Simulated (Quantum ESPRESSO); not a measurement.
## Bilayer T-ZrS2: surface electronic structure

Aim: the bands that angle-resolved photoemission would see on bilayer T-ZrS2, and the vacuum level.

Program: Quantum ESPRESSO 7.5. Level of theory: DFT, PBEsol, plane waves, ultrasoft GBRV pseudopotentials, scalar-relativistic, in the first sound run; inputs show where later runs differ. Results are calculated unless marked as measured.

**1. The structure**

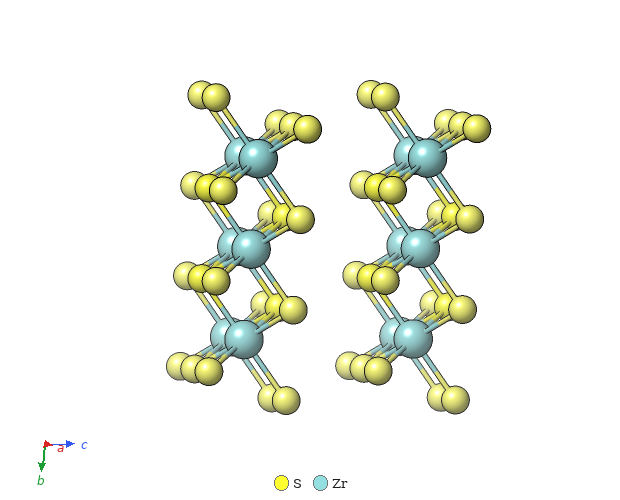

Start, viewed from the side, with the c axis across the page; sulfur yellow, zirconium light teal. 1×2×1 cells are drawn. Some periodic images of atoms are drawn too.

The cell holds 6 atoms: 4 S and 2 Zr. Its edges and angles: a = 3.630 Å, b = 3.630 Å, c = 23.766 Å, α = 90.0°, β = 90.0°, γ = 120.0°. It derives from ZrS2. How the cell was made: sheets cut from a layered crystal; 2 sheets. Regions: L1, 1 atom (1 S); L2, 1 atom (1 Zr); L3, 1 atom (1 S); rest, 3 atoms (2 S and 1 Zr). Vacuum lies along c.

As a file:

```cif
data_structure
_symmetry_space_group_name_H-M 'P 1'
_symmetry_Int_Tables_number 1
_cell_length_a 3.6300
_cell_length_b 3.6300
_cell_length_c 23.7656
_cell_angle_alpha 90.000
_cell_angle_beta 90.000
_cell_angle_gamma 120.000
_cell_volume 271.20
loop_
_atom_site_label
_atom_site_type_symbol
_atom_site_fract_x
_atom_site_fract_y
_atom_site_fract_z
_atom_site_occupancy
S1 S 0.33333 0.66667 0.68442 1
Zr2 Zr 0.00000 0.00000 0.62308 1
S3 S 0.66667 0.33333 0.56174 1
S4 S 0.33333 0.66667 0.43826 1
Zr5 Zr 0.00000 0.00000 0.37692 1
S6 S 0.66667 0.33333 0.31558 1
```

**2. Relaxing the atoms**

Levels and vacuum steps follow bond lengths, so the atoms are relaxed first. A dispersion term is on, which sets the spacing of the sheets.

relax.in reads:

```
&control
  calculation = 'relax'
  prefix = 'pes'
  outdir = './tmp'
  pseudo_dir = './pp'
  tprnfor = .true.
  nstep = 45
  forc_conv_thr = 0.00117
/
&system
  ibrav = 0
  nat = 6
  ntyp = 2
  ecutwfc = 40.0
  ecutrho = 200.0
  occupations = 'smearing'
  nbnd = 32
  smearing = 'fd'
  degauss = 0.00147
  vdw_corr = 'dft-d3'
  dftd3_version = 4
/
&electrons
  conv_thr = 3.6e-08
  mixing_beta = 0.3
  electron_maxstep = 120
  mixing_mode = 'local-TF'
/
&ions
/
ATOMIC_SPECIES
S 32.0600 s_pbesol_v1.4.uspp.F.UPF
Zr 91.2240 zr_pbesol_v1.uspp.F.UPF
CELL_PARAMETERS angstrom
 3.629999041 0.000000000 0.000000000
 -1.814999520 3.143671385 0.000000000
 0.000000000 0.000000000 23.765640000
ATOMIC_POSITIONS crystal
S 0.333333333 0.666666667 0.684418345
Zr 0.000000000 0.000000000 0.623076845
S 0.666666667 0.333333333 0.561735346
S 0.333333333 0.666666667 0.438264654
Zr 0.000000000 0.000000000 0.376923155
S 0.666666667 0.333333333 0.315581655
K_POINTS automatic
6 6 1 0 0 0
```

Started as:

```
OMP_NUM_THREADS=1 mpirun -n 4 pw.x -nk 4 -in relax.in > relax.out
```

The log of the run:

```text
Program PWSCF v.7.5 starts

     This program is part of the open-source Quantum ESPRESSO suite
     for quantum simulation of materials; please cite
         "P. Giannozzi et al., J. Phys.:Condens. Matter 21 395502 (2009);
         "P. Giannozzi et al., J. Phys.:Condens. Matter 29 465901 (2017);
         "P. Giannozzi et al., J. Chem. Phys. 152 154105 (2020);
          URL
     in publications or presentations arising from this work. More details at

     Parallel version (MPI & OpenMP), running on       4 processor cores
     Number of MPI processes:                 4
     Threads/MPI process:                     1

     MPI processes distributed on     1 nodes
     510409 MiB available memory on the printing compute node when the environment starts

     Current dimensions of program PWSCF are:
     Max number of different atomic species (ntypx) = 10
     Max number of k-points (npk) =  40000
     Max angular momentum in pseudopotentials (lmaxx) =  4
     Message from routine setup:
     using ibrav=0 with symmetry is DISCOURAGED, use correct ibrav instead

     K-points division:     npool     =       4
     Subspace diagonalization in iterative solution of the eigenvalue problem:
     a serial algorithm will be used

     G-vector sticks info
     --------------------
     sticks:   dense  smooth     PW     G-vecs:    dense   smooth      PW
     Sum         649     511    151                87575    62575   10329

     Using Slab Decomposition

     bravais-lattice index     =            0
     lattice parameter (alat)  =       6.8597  a.u.
     unit-cell volume          =    1830.1630 (a.u.)^3
     number of atoms/cell      =            6
     number of atomic types    =            2
     number of electrons       =        48.00
     number of Kohn-Sham states=           32
     kinetic-energy cutoff     =      40.0000  Ry
     charge density cutoff     =     200.0000  Ry
     scf convergence threshold =      3.6E-08
     mixing beta               =       0.3000
     number of iterations used =            8  local-TF  mixing
     energy convergence thresh.=      1.0E-04
     force convergence thresh. =      1.2E-03
     Exchange-correlation= SLA  PW   PSX  PSC
                           (   1   4  10   8   0   0   0)
     nstep                     =           45

     celldm(1)=   6.859704  celldm(2)=   0.000000  celldm(3)=   0.000000
     celldm(4)=   0.000000  celldm(5)=   0.000000  celldm(6)=   0.000000

     crystal axes: (cart. coord. in units of alat)
               a(1) = (   1.000000   0.000000   0.000000 )
               a(2) = (  -0.500000   0.866025   0.000000 )
               a(3) = (   0.000000   0.000000   6.547010 )

     reciprocal axes: (cart. coord. in units 2 pi/alat)
               b(1) = (  1.000000  0.577350 -0.000000 )
               b(2) = (  0.000000  1.154701  0.000000 )
               b(3) = (  0.000000 -0.000000  0.152741 )

     PseudoPot. # 1 for S  read from file:
     ./pp/s_pbesol_v1.4.uspp.F.UPF
     Pseudo is Ultrasoft + core correction, Zval =  6.0
     Generated by new atomic code, or converted to UPF format
     Using radial grid of  907 points,  6 beta functions with:
                l(1) =   0
                l(2) =   0
                l(3) =   1
                l(4) =   1
                l(5) =   2
                l(6) =   2
     Q(r) pseudized with  8 coefficients,  rinner =    1.300   1.300   1.300
                                                       1.300   1.300

     PseudoPot. # 2 for Zr read from file:
     ./pp/zr_pbesol_v1.uspp.F.UPF
     Pseudo is Ultrasoft + core correction, Zval = 12.0
     Generated by new atomic code, or converted to UPF format
     Using radial grid of  887 points,  6 beta functions with:
                l(1) =   0
                l(2) =   0
                l(3) =   1
                l(4) =   1
                l(5) =   2
                l(6) =   2
     Q(r) pseudized with  6 coefficients,  rinner =    1.200   1.200   1.200
                                                       1.200   1.200

     atomic species   valence    mass     pseudopotential
     S                 6.00    32.06000     S ( 1.00)
     Zr               12.00    91.22400     Zr( 1.00)

     12 Sym. Ops., with inversion, found

   Cartesian axes

     site n.     atom                  positions (alat units)
         1        S      tau(   1) = (  -0.0000000   0.5773503   4.4808937  )
         2        Zr     tau(   2) = (   0.0000000   0.0000000   4.0792903  )
         3        S      tau(   3) = (   0.5000000   0.2886751   3.6776869  )
         4        S      tau(   4) = (  -0.0000000   0.5773503   2.8693231  )
         5        Zr     tau(   5) = (   0.0000000   0.0000000   2.4677197  )
         6        S      tau(   6) = (   0.5000000   0.2886751   2.0661162  )

     --------------------------------------------
     DFT-D3 Dispersion Correction (3-body terms):
     --------------------------------------------
       Reference C6 values for interpolation:

         atom   Coordination number   C6
         S          0.000           268.01
         S          0.995           261.99
         S          1.990           251.62
         Zr         0.000          3645.44
         Zr         1.935          1137.36
         Zr         3.911           917.38

       Values used:

         atom   Coordination number  R0_AB[au]  C6      C8
         S          3.169            3.128    251.62  12327.26
         Zr         9.531            3.836    917.38 152111.45
         S          3.245            3.128    251.62  12327.25
         S          3.245            3.128    251.62  12327.25
         Zr         9.531            3.836    917.38 152111.45
         S          3.169            3.128    251.62  12327.26

         Molecular C6 ( Ry / a.u.^6 ) =     15314.16

     number of k points=     7  Fermi-Dirac smearing, width (Ry)=  0.0015
                       cart. coord. in units 2pi/alat
        k(    1) = (   0.0000000   0.0000000   0.0000000), wk =   0.0555556
        k(    2) = (   0.0000000   0.1924501   0.0000000), wk =   0.3333333
        k(    3) = (   0.0000000   0.3849002   0.0000000), wk =   0.3333333
        k(    4) = (   0.0000000  -0.5773503   0.0000000), wk =   0.1666667
        k(    5) = (   0.1666667   0.2886751   0.0000000), wk =   0.3333333
        k(    6) = (   0.1666667   0.4811252   0.0000000), wk =   0.6666667
        k(    7) = (   0.3333333   0.5773503   0.0000000), wk =   0.1111111

     Dense  grid:    87575 G-vectors     FFT dimensions: (  32,  32, 216)

     Smooth grid:    62575 G-vectors     FFT dimensions: (  27,  27, 192)

[...]
Forces acting on atoms (cartesian axes, Ry/au):

[...]
atom    5 type  2   force =    -0.00000000   -0.00000000    0.00131411
     atom    6 type  1   force =     0.00000000    0.00000000   -0.00496112

     Total force =     0.013125     Total SCF correction =     0.000032
     Energy error            =      3.3E-04 Ry
     Gradient error          =      7.7E-03 Ry/Bohr

     number of scf cycles    =  10
     number of bfgs steps    =   9

     energy             old  =    -295.1066879089 Ry
     energy             new  =    -295.1070194706 Ry

     CASE: energy            _new < energy            _old

     new trust radius        =       0.0812658674 bohr
     new conv_thr            =       0.0000000012 Ry

ATOMIC_POSITIONS (crystal)
[...]
Zr              -0.0000000000       -0.0000000000        0.3816947724
S                0.6666666670        0.3333333330        0.3215164666

     XML data file
     NEW-OLD atomic charge density approx. for the potential

[...]
per-process dynamical memory:    84.2 Mb

     Self-consistent Calculation

[...]
End of self-consistent calculation

[...]
k = 0.0000-0.5774 0.0000 (  7850 PWs)   bands (ev):

[...]
k = 0.1667 0.4811 0.0000 (  7839 PWs)   bands (ev):

[...]
k = 0.3333 0.5774 0.0000 (  7821 PWs)   bands (ev):

[...]
the Fermi energy is     0.8629 ev

!    total energy              =    -295.10745387 Ry
[...]
smearing contrib. (-TS)   =      -0.00000000 Ry
     internal energy E=F+TS    =    -295.10745387 Ry

     The total energy is F=E-TS. E is the sum of the following terms:
     one-electron contribution =   -1736.41124225 Ry
     hartree contribution      =     872.94986658 Ry
     xc contribution           =     -68.85614560 Ry
     ewald contribution        =     637.32250607 Ry
     DFT-D3 Dispersion         =      -0.11243866 Ry

     convergence has been achieved in  12 iterations

[...]
Forces acting on atoms (cartesian axes, Ry/au):

     atom    1 type  1   force =     0.00000000    0.00000000    0.00571709
     atom    2 type  2   force =     0.00000000    0.00000000   -0.00077864
     atom    3 type  1   force =     0.00000000    0.00000000   -0.00738074
     atom    4 type  1   force =     0.00000000    0.00000000    0.00738074
     atom    5 type  2   force =    -0.00000000   -0.00000000    0.00077864
     atom    6 type  1   force =     0.00000000    0.00000000   -0.00571709

     Total force =     0.013249     Total SCF correction =     0.000132
     Energy error            =      4.3E-04 Ry
     Gradient error          =      7.4E-03 Ry/Bohr

     number of scf cycles    =  11
     number of bfgs steps    =  10

     energy             old  =    -295.1070194706 Ry
     energy             new  =    -295.1074538663 Ry

     CASE: energy            _new < energy            _old

     new trust radius        =       0.0949477898 bohr
     new conv_thr            =       0.0000000016 Ry

ATOMIC_POSITIONS (crystal)
S                0.3333333330        0.6666666670        0.6765435632
Zr              -0.0000000000       -0.0000000000        0.6162860837
S                0.6666666670        0.3333333330        0.5560140386
S                0.3333333330        0.6666666670        0.4439859614
Zr              -0.0000000000       -0.0000000000        0.3837139163
S                0.6666666670        0.3333333330        0.3234564368

     XML data file
     NEW-OLD atomic charge density approx. for the potential

[...]
per-process dynamical memory:    84.2 Mb

     Self-consistent Calculation

[...]
total energy              =    -295.10774585 Ry
     estimated scf accuracy    <       0.00000941 Ry

     iteration #  5     ecut=    40.00 Ry     beta= 0.30
     Davidson diagonalization with overlap
     ethr =  1.96E-08,  avg # of iterations =  1.3

     negative rho (up, down):  1.249E-01 0.000E+00

     total cpu time spent up to now is      202.2 secs

     total energy              =    -295.10774601 Ry
     estimated scf accuracy    <       0.00000123 Ry

     iteration #  6     ecut=    40.00 Ry     beta= 0.30
     Davidson diagonalization with overlap
     ethr =  2.55E-09,  avg # of iterations =  3.9

     negative rho (up, down):  1.249E-01 0.000E+00

     total cpu time spent up to now is      203.5 secs

     total energy              =    -295.10774649 Ry
     estimated scf accuracy    <       0.00000111 Ry

     iteration #  7     ecut=    40.00 Ry     beta= 0.30
     Davidson diagonalization with overlap
     ethr =  2.31E-09,  avg # of iterations =  1.0

     negative rho (up, down):  1.248E-01 0.000E+00

     total cpu time spent up to now is      204.7 secs

     total energy              =    -295.10774644 Ry
     estimated scf accuracy    <       0.00000093 Ry

     iteration #  8     ecut=    40.00 Ry     beta= 0.30
     Davidson diagonalization with overlap
     ethr =  1.93E-09,  avg # of iterations =  1.0

     negative rho (up, down):  1.248E-01 0.000E+00

     total cpu time spent up to now is      205.9 secs

     total energy              =    -295.10774638 Ry
     estimated scf accuracy    <       0.00000042 Ry

     iteration #  9     ecut=    40.00 Ry     beta= 0.30
     Davidson diagonalization with overlap
     ethr =  8.83E-10,  avg # of iterations =  2.4

     negative rho (up, down):  1.248E-01 0.000E+00

     total cpu time spent up to now is      207.2 secs

     total energy              =    -295.10774642 Ry
     estimated scf accuracy    <       0.00000002 Ry

     iteration # 10     ecut=    40.00 Ry     beta= 0.30
     Davidson diagonalization with overlap
     ethr =  3.15E-11,  avg # of iterations =  4.0

     negative rho (up, down):  1.248E-01 0.000E+00

     total cpu time spent up to now is      208.6 secs

     total energy              =    -295.10774644 Ry
     estimated scf accuracy    <          6.0E-09 Ry

     iteration # 11     ecut=    40.00 Ry     beta= 0.30
     Davidson diagonalization with overlap
     ethr =  1.25E-11,  avg # of iterations =  2.7

     negative rho (up, down):  1.248E-01 0.000E+00

     total cpu time spent up to now is      209.9 secs

     total energy              =    -295.10774643 Ry
     estimated scf accuracy    <       0.00000001 Ry

     iteration # 12     ecut=    40.00 Ry     beta= 0.30
     Davidson diagonalization with overlap
     ethr =  1.25E-11,  avg # of iterations =  2.1

     negative rho (up, down):  1.248E-01 0.000E+00

     total cpu time spent up to now is      210.8 secs

     End of self-consistent calculation

          k = 0.0000 0.0000 0.0000 (  7735 PWs)   bands (ev):

[...]
k = 0.0000 0.1925 0.0000 (  7788 PWs)   bands (ev):

[...]
k = 0.0000 0.3849 0.0000 (  7822 PWs)   bands (ev):

[...]
k = 0.0000-0.5774 0.0000 (  7850 PWs)   bands (ev):

[...]
k = 0.1667 0.2887 0.0000 (  7823 PWs)   bands (ev):

[...]
-2.6296  -2.2057  -1.9234  -1.6046  -1.3388  -1.2750  -0.2603  -0.1778
     2.2820   2.4142   2.5989   2.7891   3.8508   3.9536   4.9234   5.0719

          k = 0.1667 0.4811 0.0000 (  7839 PWs)   bands (ev):

   -48.3478 -48.3478 -26.5902 -26.5900 -26.4363 -26.4361 -26.4278 -26.4276
   -11.3389 -11.2094 -10.9866 -10.8992  -3.8148  -3.7238  -3.2014  -2.8912
    -2.2351  -2.1021  -1.9592  -1.7698  -1.6089  -1.4738  -0.9658  -0.6952
     2.0721   2.2230   3.3107   3.4772   3.8889   3.9098   5.2953   5.4207

          k = 0.3333 0.5774 0.0000 (  7821 PWs)   bands (ev):

   -48.3449 -48.3449 -26.5346 -26.5346 -26.5343 -26.5343 -26.4238 -26.4234
   -11.0733 -11.0733 -10.9876 -10.9876  -3.3233  -3.3233  -3.1721  -3.0664
    -3.0664  -2.8040  -1.6792  -
```

Elapsed: 4.1 min, on 4 MPI ranks of Intel Xeon Platinum 8559C (Emerald Rapids), shared host.

Step by step:

| step | energy less that of the first step (eV) | largest force (eV/Å) |
| --- | --- | --- |
| 1 | 0.0000 | 0.1662 |
| 2 | -0.0013 | 0.1406 |
| 3 | -0.0025 | 0.1116 |
| 4 | -0.0037 | 0.0727 |
| 5 | -0.0049 | 0.0744 |
| 6 | -0.0056 | 0.1101 |
| 7 | -0.0066 | 0.1360 |
| 8 | -0.0083 | 0.1611 |
| 9 | -0.0113 | 0.1837 |
| 10 | -0.0158 | 0.1988 |
| 11 | -0.0217 | 0.1898 |
| 12 | -0.0257 | 0.1220 |
| 13 | -0.0273 | 0.0751 |
| 14 | -0.0282 | 0.0235 |

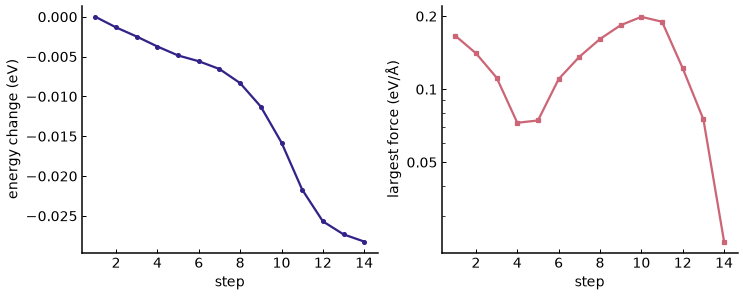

Energy and largest force along the relaxation.

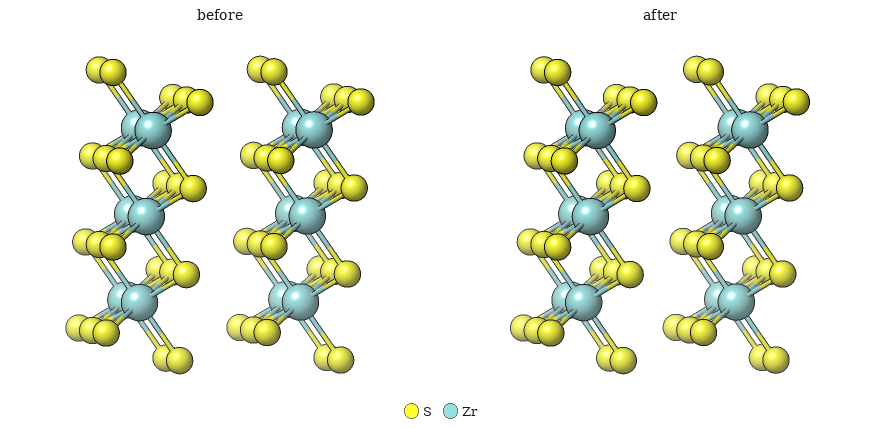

The structure before and after the relaxation, drawn at the same scale.

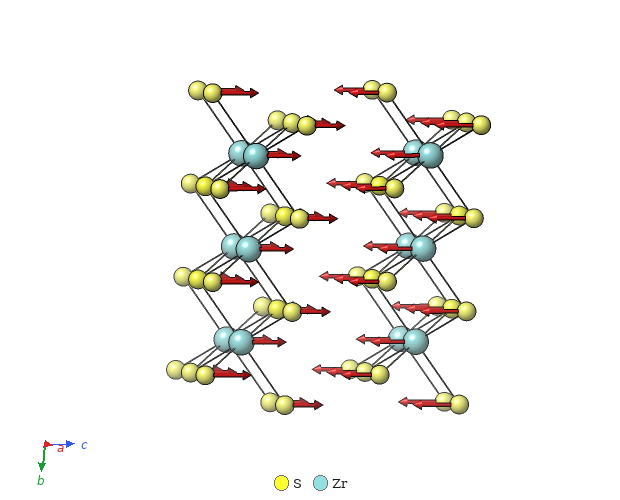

Displacements in the relaxation, exaggerated; the longest in the cell stands for 0.17 Å. 1×2×1 cells are drawn. Some periodic images of atoms are drawn too.

The atoms that moved most (Å):

| atom | dx | dy | dz | length |
| --- | --- | --- | --- | --- |
| S1 | 0.000 | 0.000 | -0.168 | 0.168 |
| S6 | 0.000 | 0.000 | 0.168 | 0.168 |
| Zr2 | 0.000 | 0.000 | -0.151 | 0.151 |
| Zr5 | 0.000 | 0.000 | 0.151 | 0.151 |
| S4 | 0.000 | 0.000 | 0.134 | 0.134 |
| S3 | 0.000 | 0.000 | -0.134 | 0.134 |

The relaxed structure:

```cif
data_structure
_symmetry_space_group_name_H-M 'P 1'
_symmetry_Int_Tables_number 1
_cell_length_a 3.6300
_cell_length_b 3.6300
_cell_length_c 23.7656
_cell_angle_alpha 90.000
_cell_angle_beta 90.000
_cell_angle_gamma 120.000
_cell_volume 271.20
loop_
_atom_site_label
_atom_site_type_symbol
_atom_site_fract_x
_atom_site_fract_y
_atom_site_fract_z
_atom_site_occupancy
S1 S 0.33333 0.66667 0.67735 1
Zr2 Zr 0.00000 0.00000 0.61674 1
S3 S 0.66667 0.33333 0.55610 1
S4 S 0.33333 0.66667 0.44390 1
Zr5 Zr 0.00000 0.00000 0.38326 1
S6 S 0.66667 0.33333 0.32265 1
```

A gap read on the k-mesh alone can miss the band edges.

Numbers from this step:

| Property | Result |
| --- | --- |
| free energy | -4015.1480 eV |
| Fermi energy | 0.8405 eV |
| gap on the k-mesh | 0.9677 eV |

The relaxation ends 4.7 meV an atom lower, with a largest force of 0.024 eV/Å.

(Part 1 of 5 ends here.)

[Logs are printed without paths, hosts, clocks, repeated set-up lines and the standing remarks that a program may print on its own settings, such as how far it seeks lower states.]

[Hosts, paths, dates, database ids (printed as entryN), source tags and the programs' standing remarks are cut or masked in the printed files.]

[Maps of the electrostatic potential energy from the unnamed code leave out the sawtooth potential of an applied field or a dipole correction, so their vacuum need not be flat; work functions include it.]
